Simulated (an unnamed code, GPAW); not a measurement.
# Polarisability and absorbance of two-dimensional TiSeS (model structure), part 2 of 2

A sheet has no bulk dielectric constant, so the results for TiSeS (model structure) are given per area. The cell was made here by substitution or stacking, whether or not such a phase is known. The cell is first relaxed with the unnamed code.

GPAW 26.7.0; DFT, revPBE, plane-wave PAW (GPAW data sets), scalar-relativistic, RPA, optical limit.

So far: The starting structure; Relaxation.

### Step 3. Ground state

First the ground state: is it a metal or has it a gap?

This step: DFT, revPBE, plane-wave PAW (GPAW data sets), scalar-relativistic, ground state (GPAW 26.7.0).

The cell differs from the one that the last finished run ended in (c 29.722 → 19.064 Å).

gs.py reads:

```python
from ase import Atoms
from ase.dft.bandgap import bandgap
from gpaw import GPAW, PW, FermiDirac

atoms = Atoms(['Se', 'Ti', 'S'],
              cell=[[3.50206318, 0.00000000, 0.00000000],
                    [-1.75103159, 3.03287568, 0.00000000],
                    [0.00000000, 0.00000000, 19.06444160]],
              scaled_positions=[[0.66666667, 0.33333333, 0.42207335],
                                [0.33333333, 0.66666667, 0.50760521],
                                [1.00000000, 1.00000000, 0.57792665]],
              pbc=[True, True, False])
atoms.calc = GPAW(mode=PW(500), xc='revPBE', kpts={'size': (7, 7, 1), 'gamma': True},
                  occupations=FermiDirac(0.05), maxiter=150, txt='gs.txt')
print('energy (eV)', atoms.get_potential_energy())
print('Fermi level (eV)', atoms.calc.get_fermi_level())
print('valence electrons', atoms.calc.get_number_of_electrons())
print('gap (eV)', bandgap(atoms.calc, output=None)[0])
print('direct gap (eV)', bandgap(atoms.calc, direct=True, output=None)[0])
atoms.calc.write('gs.gpw')
```

Launch:

```
$ OMP_NUM_THREADS=1 python gs.py
```

Numbers of over 12 decimals in the logs are rounded to 6 here.

What it wrote:

```text
__  _  _
 | _ |_)|_||  |
 |__||  | ||/\| - 26.7.0

Versions:
  Python: 3.12.14
  ASE:    3.29.0
  Numpy:  2.5.5
  Scipy:  1.18.1
  Libxc:  7.0.0

Input parameters:
  mode=PW(ecut=500.0),
  kpts=MonkhorstPack(size=(7, 7, 1), gamma=True),
  maxiter=150,
  occupations=Occupations(name='fermi-dirac', width=0.05, fixmagmom=False),
  xc=XC(name='revPBE')

Diagonalizing LCAO Hamiltonian
Converting LCAO to pw mode

             S

        Ti

           Se

Atoms  # Å, Bohr magnetons
|   | symbol |         x |        y |         z |    initial magnetic moments |
| 0 |     Se |  1.751032 | 1.010959 |  8.046593 | ( 0.0000,  0.0000,  0.0000) |
| 1 |     Ti | -0.000000 | 2.021917 |  9.677210 | ( 0.0000,  0.0000,  0.0000) |
| 2 |      S |  1.751032 | 3.032876 | 11.017849 | ( 0.0000,  0.0000,  0.0000) |

Unit cell  # Å
| periodic |         x |        y |         z |   lengths |     angles |
|      yes |  3.502063 | 0.000000 |  0.000000 |  3.502063 |  90.000000 |
|      yes | -1.751032 | 3.032876 |  0.000000 |  3.502063 |  90.000000 |
|       no |  0.000000 | 0.000000 | 19.064442 | 19.064442 | 120.000000 |

Number of symmetries: 6
Symmetry operations  # r_c * U_cc + t_c -> r_c
|   | kind |            matrix            |
| 0 |  σ   |  1, 1, 0,  0,-1, 0,  0, 0, 1 |
| 1 |  E   |  1, 0, 0,  0, 1, 0,  0, 0, 1 |
| 2 |  C3  |  0, 1, 0, -1,-1, 0,  0, 0, 1 |
| 3 |  σ   |  0,-1, 0, -1, 0, 0,  0, 0, 1 |
| 4 |  σ   | -1, 0, 0,  1, 1, 0,  0, 0, 1 |
| 5 |  C3  | -1,-1, 0,  1, 0, 0,  0, 0, 1 |

BZ-sampling:
  Number of BZ points: 49
  Number of IBZ points: 8

  Monkhorst-Pack size: [7, 7, 1]
  Monkhorst-Pack shift: [0, 0, 0]

K-points  # in reciprocal-cell coordinates
|   |                                coordinates |     weight |
| 0 | (  0.00000000,   0.00000000,   0.00000000) | 0.02040816 |
| 1 | (  0.14285714,   0.00000000,   0.00000000) | 0.12244898 |
| 2 | (  0.28571429,  -0.14285714,   0.00000000) | 0.12244898 |
| 3 | (  0.28571429,   0.00000000,   0.00000000) | 0.12244898 |
| 4 | (  0.42857143,  -0.14285714,   0.00000000) | 0.24489796 |
| 5 | (  0.42857143,   0.00000000,   0.00000000) | 0.12244898 |
| 6 | (  0.42857143,   0.28571429,   0.00000000) | 0.12244898 |
| 7 | (  0.42857143,   0.42857143,   0.00000000) | 0.12244898 |

Plane wave coefficients: 5175
Cutoff: 500.0 eV

Spin-components: 1 (collinear spins)
Bands:           19
Projectors:      16
Spin-degeneracy: 2
Datatype:        complex128

Parallelization:
  kpt:    1
  domain: 1
  band:   1

Density:
  Valence electrons: 24.0
  Components: 1
  Grid points: [ 20  20 100]
  Charge: 0.0  # |e|

Potential:
  Grid points: [ 20  20 100]

species:
  Se:
    name:    Selenium
    id:
    Z:       34.0
    valence: 6
    core:    28
    charge:  0.0  # [|e|]
    compensation charges:
      type: gauss
      rc: 0.27  # [Å]
      lmax: 2
    cutoffs:
      filter: 1.77  # [Å]
      core: 2.67  # [Å]
    projectors
    | kind |    occ | energy [eV] | rcut [Å] |
    |   4s |  2.000 |     -17.218 |    0.847 |
    |   4p |  4.000 |      -6.473 |    1.005 |
    |    s |        |       9.994 |    0.847 |
    |    p |        |      20.738 |    1.005 |
    |    d |        |       0.000 |    0.847 |

    Using partial waves for Se as LCAO basis

  Ti:
    name:    Titanium
    id:
    Z:       22.0
    valence: 12
    core:    10
    charge:  0.0  # [|e|]
    compensation charges:
      type: gauss
      rc: 0.38  # [Å]
      lmax: 2
    cutoffs:
      filter: 2.23  # [Å]
      core: 1.02  # [Å]
    projectors
    | kind |    occ | energy [eV] | rcut [Å] |
    |   3s |  2.000 |     -62.686 |    1.270 |
    |   4s |  2.000 |      -4.427 |    1.270 |
    |   3p |  6.000 |     -38.877 |    1.058 |
    |   4p |  0.000 |      -1.455 |    1.058 |
    |   3d |  2.000 |      -4.209 |    1.058 |
    |    d |        |      23.002 |    1.058 |

    Using partial waves for Ti as LCAO basis

  S:
    name:    Sulfur
    id:
    Z:       16.0
    valence: 6
    core:    10
    charge:  0.0  # [|e|]
    compensation charges:
      type: gauss
      rc: 0.24  # [Å]
      lmax: 2
    cutoffs:
      filter: 1.77  # [Å]
      core: 1.66  # [Å]
    projectors
    | kind |    occ | energy [eV] | rcut [Å] |
    |   3s |  2.000 |     -17.230 |    0.974 |
    |   3p |  4.000 |      -6.978 |    0.979 |
    |    s |        |       9.981 |    0.974 |
    |    p |        |      20.234 |    0.979 |
    |    d |        |       0.000 |    0.900 |

    Using partial waves for S as LCAO basis

Reference energy: -100195.979865  # eV

eigensolver:
  PPCG
  Converge bands: occupied
  niter=2

density mixing:
  MSR1-Mixer
  Pratt-step length: 0.05
  Maximum mixing coefficient: 0.75
  Old densities: 10
  SVD Regularization: 0.005
  Good broyden scale: 1.0
  Trust region scale: 1.0
  Backstep threshold: 4.0
  History deletion threshold: 6.0
  Fourier metric: weight=20.0, sigma=0.015

occupation numbers:
  Fermi-Dirac:
    width: 0.0500  # eV

poisson solver:
  ecut: 4000.0  # eV

xc functional:
  name: revPBE with 2 nearest neighbor stencil

convergence criteria:
- Maximum [total energy] change in last 3 cyles: 0.0005 eV / valence electron
- Maximum integral of absolute [dens]ity change: 0.0001 electrons / valence electron
- Maximum integral of absolute [eigenst]ate change: 4e-08 eV^2 / valence electron
maximum number of iterations: 150

SCF iterations
|iter     |      energy | eigst |  dens |
|iter:   1||  -17.642819 | +0.01 |       |
|iter:   2||  -17.424954 | -1.79 | -1.06 |
|iter:   3||  -17.017761 | -1.49 | -1.13 |
|iter:   4||  -17.065291 | -1.93 | -1.49 |
|iter:   5||  -17.025795 | -2.04 | -1.61 |
|iter:   6||  -17.022637 | -3.05 | -1.83 |
|iter:   7||  -17.021933c| -3.81 | -2.50 |
|iter:   8||  -17.021885c| -4.71 | -2.95 |
|iter:   9||  -17.021889c| -5.24 | -3.43 |
|iter:  10||  -17.021890c| -5.88 | -4.21c|
|iter:  11||  -17.021890c| -6.27 | -4.71c|
|iter:  12||  -17.021890c| -6.76 | -5.36c|
|iter:  13||  -17.021890c| -7.12 | -5.94c|
|iter:  14||  -17.021890c| -7.45c| -6.27c|

Converged in 14 steps
Energy contributions relative to reference atoms: (reference = -100195.979865)

Energy contributions:
  Kinetic:          20.191254
  Coulomb:         -22.717021
  Zero:              0.059114
  External:          0.000000
  Xc:              -14.550861
  Entropy:          -0.008752
  Spinorbit:         0.000000
  ----------------------------
  Free energy:     -17.026266
  Extrapolated:    -17.021890

dipole moment: (-17.039242, 9.837626, -0.007121)  # |e|*Ang

Fermi level: -1.829
Eigenvalues  # (at kpt = [0.000, 0.000, 0.000])
| band index |      eig [eV] | occ [0-2] |
|          0 |       -59.739 |     2.000 |
|        ... |               |           |
|          2 |       -35.892 |     2.000 |
|          3 |       -35.892 |     2.000 |
|          4 |       -15.459 |     2.000 |
|          5 |       -14.431 |     2.000 |
|          6 |        -6.401 |     2.000 |
|          7 |        -4.583 |     2.000 |
|          8 |        -4.583 |     2.000 |
|          9 |        -3.382 |     2.000 |
|         10 |        -1.618 |     0.029 |
|         11 |        -1.618 |     0.029 |
|         12 |        -1.467 |     0.001 |
|         13 |        -1.467 |     0.001 |
|         14 |        -0.873 |     0.000 |
|         15 |         1.534 |     0.000 |
|         16 |         1.534 |     0.000 |
|         17 |         2.811 |     0.000 |
|         18 |         3.212 |     0.000 |

No gap
No difference between direct/indirect transitions
vacuum-level: 3.524  # V

--- standard output ---
energy (eV) -17.021890
Fermi level (eV) -1.828613
valence electrons 24.0
gap (eV) 0.0
direct gap (eV) 0.0
```

Read-outs, printed or worked out from the files:

```
energy       : -17.02 eV
Fermi energy : -1.829 eV
electrons    : 24
```

There are states at the Fermi level within the smearing, so the occupations stay smeared and the carriers get a Drude term.

### Step 4. Bands for the response

The response needs many more empty bands than the density does.

This step: DFT, revPBE, plane-wave PAW (GPAW data sets), scalar-relativistic, bands at fixed density (GPAW 26.7.0).

nscf.py reads:

```python
from ase.dft.bandgap import bandgap
from gpaw import GPAW, FermiDirac

calc = GPAW('gs.gpw').fixed_density(kpts={'size': (24, 24, 1), 'gamma': True}, nbands=54, convergence={'bands': 48},
                                    occupations=FermiDirac(0.05), txt='nscf.txt')
print('gap (eV)', bandgap(calc, output=None)[0])
print('direct gap (eV)', bandgap(calc, direct=True, output=None)[0])
print('top band over the Fermi level (eV)', min(calc.get_eigenvalues(kpt=k)[47] for k in range(len(calc.get_ibz_k_points()))) - calc.get_fermi_level())
calc.write('full.gpw', mode='all')
```

Launch:

```
$ OMP_NUM_THREADS=1 python nscf.py
```

What it wrote:

```text
Diagonalizing LCAO Hamiltonian
Converting LCAO to pw mode
convergence criteria:
- Maximum integral of absolute [eigenst]ate change: 4e-08 eV^2 / valence electron
maximum number of iterations: 150

SCF iterations
|iter     |      energy | eigst |  dens |
|iter:   1||             | +3.49 |       |
|iter:   2||             | +2.09 |       |
|iter:   3||             | +1.17 |       |
|iter:   4||             | +0.05 |       |
|iter:   5||             | -0.94 |       |
|iter:   6||             | -1.82 |       |
|iter:   7||             | -2.64 |       |
|iter:   8||             | -3.39 |       |
|iter:   9||             | -4.12 |       |
|iter:  10||             | -4.78 |       |
|iter:  11||             | -5.42 |       |
|iter:  12||             | -5.97 |       |
|iter:  13||             | -6.44 |       |
|iter:  14||             | -6.85 |       |
|iter:  15||             | -7.21 |       |
|iter:  16||             | -7.58c|       |
SCF steps: 16
  __  _  _
 | _ |_)|_||  |
 |__||  | ||/\| - 26.7.0

Versions:
  Python: 3.12.14
  ASE:    3.29.0
  Numpy:  2.5.5
  Scipy:  1.18.1
  Libxc:  7.0.0

Input parameters:
  mode=PW(ecut=500.0),
  convergence={'bands': 48},
  gpts=array([ 20,  20, 100]),
  kpts=MonkhorstPack(size=(24, 24, 1), gamma=True),
  maxiter=150,
  nbands=54,
  occupations=Occupations(name='fermi-dirac', width=0.05, fixmagmom=False),
  parallel={},
  xc=XC(name='revPBE')

--- standard output ---
gap (eV) 0.0
direct gap (eV) 0.0
top band over the Fermi level (eV) 17.224921
```

### Step 5. Dielectric function, RPA

Transitions between filled and empty bands, summed over the zone, give the optical response, so mesh, band count and broadening shape it.

The induced potential is part of this response.

This step: DFT, revPBE, plane-wave PAW (GPAW data sets), scalar-relativistic, RPA, optical limit (GPAW 26.7.0).

df.py reads:

```python
from gpaw.response.df import DielectricFunction

df = DielectricFunction('full.gpw', frequencies={'type': 'nonlinear', 'domega0': 0.03, 'omega2': 8},
                        ecut=50,
                        eta=0.05,
                        nbands=48,
                        truncation='2D',
                        rate=0.2,
                        txt='df.txt')
for direction in ['x', 'z']:
    df.get_polarizability(xc='RPA', direction=direction, filename=f'df_{direction}.csv')
```

Launch:

```
$ OMP_NUM_THREADS=1 python df.py
```

What it wrote:

```text
Using integrator: PointIntegrator
NonLinearFrequencyDescriptor(from 0.000 to 79.533 eV, 519 points)
Nonperiodic BCs:  [False False  True]
Using integrator: PointIntegrator
NonLinearFrequencyDescriptor(from 0.000 to 79.533 eV, 519 points)
Nonperiodic BCs:  [False False  True]
Using integrator: PointIntegrator

Calculating chi0 body with:
    Ground state adapter containing:
    Number of spins: 1
    Number of kpoints: 576
    Number of irreducible kpoints: 61
    Number of completely occupied states: 10
    Number of partially occupied states: 14

    Linear response parametrization:
    q_c: [0.0, 0.0, 0.0]
    Number of frequency points: 519
    Planewave cutoff: 50.0
    Number of bands: 48
    Number of planewaves: 153
    Broadening (eta): 0.05

Integrating chi0 body.

Symmetries of q_c:
    Direct symmetries (Uq -> q): 6
    Indirect symmetries (TUq -> q): 6
In total 12 allowed symmetries.

61 groups of equivalent kpoints. 89.409722% reduction.

Integral kind: spectral function

Calculating chi0 optical extensions with:
    Ground state adapter containing:
    Number of spins: 1
    Number of kpoints: 576
    Number of irreducible kpoints: 61
    Number of completely occupied states: 10
    Number of partially occupied states: 14

    Linear response parametrization:
    Number of frequency points: 519
    Planewave cutoff: 50.0
    Number of bands: 48
    Number of planewaves: 153
    Broadening (eta): 0.05
Integrating chi0 head and wings.

Symmetries of q_c:
    Direct symmetries (Uq -> q): 6
    Indirect symmetries (TUq -> q): 6
In total 12 allowed symmetries.

61 groups of equivalent kpoints. 89.409722% reduction.

Integral kind: spectral function wings

Calculating drude chi0 with:
    Number of frequency points:519
    Plasma frequency decay rate: 0.2 eV

    Ground state adapter containing:
    Number of spins: 1
    Number of kpoints: 576
    Number of irreducible kpoints: 61
    Number of completely occupied states: 10
    Number of partially occupied states: 14

Symmetries of q_c:
    Direct symmetries (Uq -> q): 6
    Indirect symmetries (TUq -> q): 6
In total 12 allowed symmetries.

61 groups of equivalent kpoints. 89.409722% reduction.

Integral kind: intraband
Plasma frequency:
[[1.17+0.j 0.  -0.j 0.  -0.j]
 [0.  -0.j 1.17+0.j 0.  -0.j]
 [0.  -0.j 0.  -0.j 0.  +0.j]]
```

Some rows of df_x.csv (energy; Re and Im without local fields; Re and Im with them):

```text
0.000000, 78.092824, 0.000000, 77.398587, 0.000000
0.460735, 7.860979, 13.125340, 7.348778, 13.028944
0.943989, 11.330670, 8.265144, 10.636986, 7.973838
1.451455, -1.042439, 18.037757, 0.387540, 17.763071
1.984998, -1.172987, 3.164388, -1.832336, 3.148169
2.546682, 1.642000, 4.161706, 1.428470, 3.824576
3.138794, 2.644274, 3.368720, 2.400098, 3.148973
3.763875, 2.505125, 7.015900, 2.140140, 5.945750
4.424758, -1.016792, 4.828024, -0.722390, 4.598945
5.124608, -1.594231, 2.165140, -1.631046, 2.327065
5.866977, -1.387941, 1.631909, -1.466388, 1.621019
6.655862, -0.471282, 0.801625, -0.644997, 0.798342
7.495775, 0.124678, 1.663634, -0.095779, 1.674253
8.391833, 0.532494, 1.284954, 0.221575, 1.122839
9.349861, 0.062681, 2.097948, -0.233020, 1.712277
10.376517, -0.682114, 2.223708, -0.662515, 1.535757
11.479449, -0.970390, 1.521147, -0.714488, 0.958843
12.667487, -1.143227, 1.095123, -0.698020, 0.856665
13.950874, -1.188584, 0.731546, -0.631494, 0.794226
15.341572, -0.977764, 0.431113, -0.683800, 0.482819
16.853625, -0.745906, 0.215158, -0.534617, 0.515259
```

The absorbance of the free sheet, E ∥ x has structure finer than the step of the table below, so its rows give means over 1 eV, whole bins alone (the curve runs from 0.619 to 17.2 eV). Peaks (eV: height): 1.3: 13.6, 1.5: 14.7, 3.8: 13.4, 4.2: 12.0, 5.4: 10.3, 9.0: 10.4, 10.1: 11.5.

Sum at mesh points, not converged in k. Absorbance of the free sheet, E ∥ x against photon energy; means over each step:

| photon energy (eV) | absorbance of the free sheet, E ∥ x (%) |
| --- | --- |
| 2 | 4.74 |
| 3 | 6.11 |
| 4 | 11.1 |
| 5 | 9.42 |
| 6 | 5.31 |
| 7 | 4.06 |
| 8 | 5.53 |
| 9 | 8.85 |
| 10 | 9.49 |
| 11 | 7.66 |
| 12 | 6.75 |
| 13 | 6.07 |
| 14 | 6.16 |
| 15 | 5.08 |
| 16 | 3.89 |

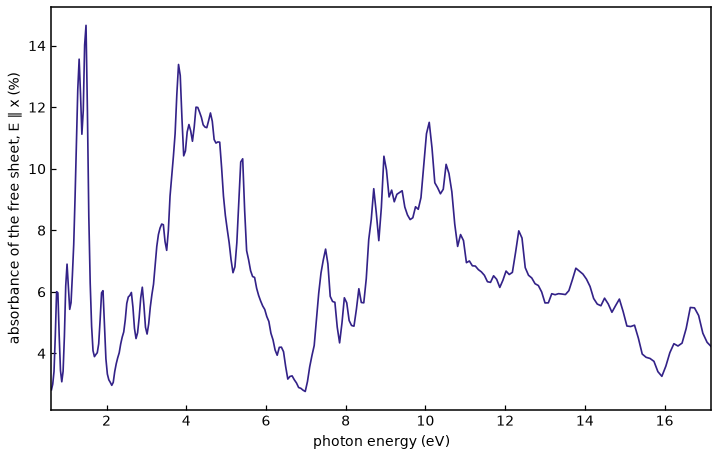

Absorbance of the free sheet, E ∥ x against photon energy.

The Im polarisability per area has structure finer than the step of the table below, so its rows give means over 1 eV, whole bins alone (the curve runs from 0.619 to 17.2 eV). Peaks (eV: height): E ∥ x 0.7: 13.4, 1.0: 11.5, 1.3: 18.9, 1.5: 18.3, 3.8: 6.42; E ∥ z 8.0: 0.234, 12.1: 0.266, 16.5: 0.449.

Sum at mesh points, not converged in k. The Im polarisability per area by photon energy; means over each step:

| photon energy (eV) | E ∥ x (Å) | E ∥ z (Å) |
| --- | --- | --- |
| 2 | 4.19 | 0.00205 |
| 3 | 3.41 | 0.00624 |
| 4 | 4.93 | 0.00813 |
| 5 | 3.33 | 0.00926 |
| 6 | 1.49 | 0.0366 |
| 7 | 0.944 | 0.0677 |
| 8 | 1.15 | 0.112 |
| 9 | 1.70 | 0.0654 |
| 10 | 1.65 | 0.118 |
| 11 | 1.20 | 0.159 |
| 12 | 0.949 | 0.218 |
| 13 | 0.783 | 0.183 |
| 14 | 0.739 | 0.166 |
| 15 | 0.563 | 0.245 |
| 16 | 0.397 | 0.341 |

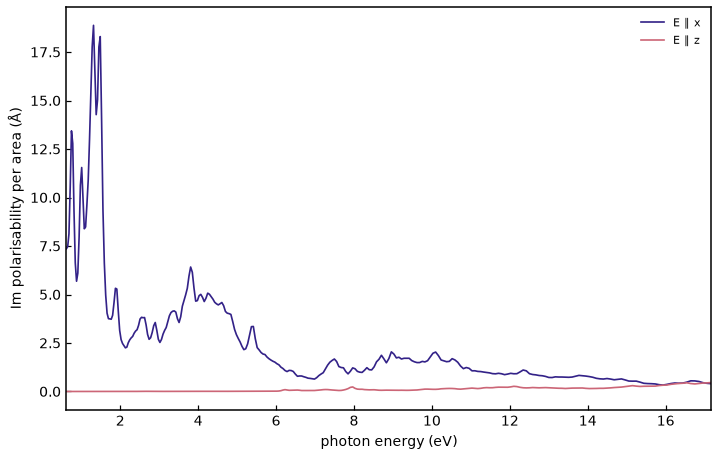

Im polarisability per area against photon energy.

### Step 6. What came out

**Reading.** At this level (revPBE, RPA) the TiSeS sheet is metallic or nearly so and absorbs 3.7 % of green light at normal incidence. The carriers' damping of 0.2 eV is typed, not computed; it shapes the response at the lowest energies. The run has no spin polarisation; magnetic order or correlation, untested here, could change the spectrum. The curves end at 17 eV, about where the summed bands run out. GPAW gives the polarisability directly, with the Coulomb interaction cut off across the sheet. In this version of GPAW the matrix elements of the optical limit are incomplete, which can lower ε − 1 by up to a tenth where first-row anions or d states rule, and shift it by more in d metals. GPAW's carrier term has the form −ωp²/(ω + i·rate)², which damps like twice the rate and fails at low energy, so the curves leave the lowest energies out. The sum runs over mesh points 0.09 Å⁻¹ apart with no interpolation, so peaks are partly noise of the mesh, and the Drude plasma energy, a sum over the Fermi surface, isn't converged.

[Machine, clock and banner lines and Python warnings are left out of the logs.]

[Logs are printed without paths, hosts, clocks, repeated set-up lines and the standing remarks that a program may print on its own settings, such as how far it seeks lower states.]

[Hosts, paths, dates, database ids (printed as entryN), source tags and the programs' standing remarks are cut or masked in the printed files.]
